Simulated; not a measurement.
# How the lattice of CsI takes up heat

CsI (space group Pm3̄m, No. 221); a = 4.507 Å. The phonons behind the curve were computed with PBEsol by linear response on a 4 × 4 × 4 mesh of wavevectors (a plane-wave cutoff of 420 eV and 8 × 8 × 8 k-points), at the computed lattice constants.

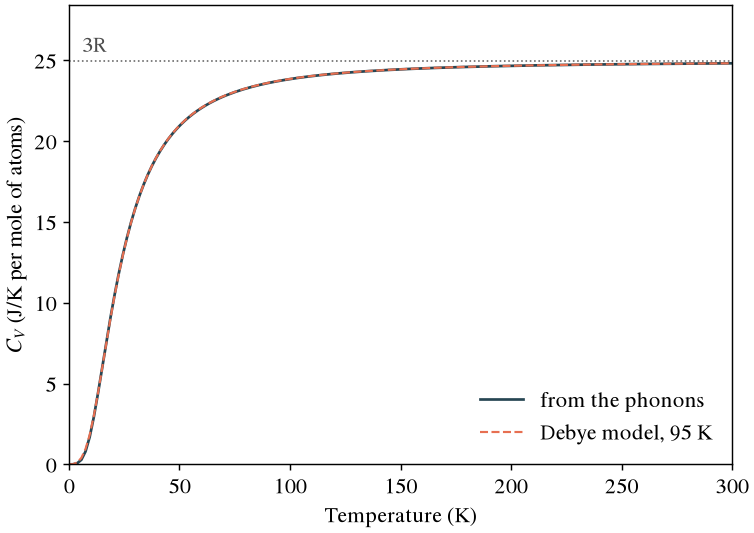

At 300 K the heat capacity is 24.8 J/K per mole of atoms, 99 % of the classical 3R = 24.9. It passes half of the classical value at 24 K. The highest phonon frequency is 87 cm⁻¹, which corresponds to 125 K: far below that temperature the stiffest modes are hardly excited. The dashed line is a Debye model with 95 K, taken from the second moment of the spectrum. It departs most near 8 K, where it is 0.2 J/K higher than the sum over the computed modes. All of this is harmonic, at constant volume.

Run time: 3.5 min on 4 threads of Arm Neoverse V1, shared host (DFPT phonons, PBEsol, CsI, 2 atoms, k-mesh 8×8×8, cutoff 420 eV, q-mesh 4×4×4).
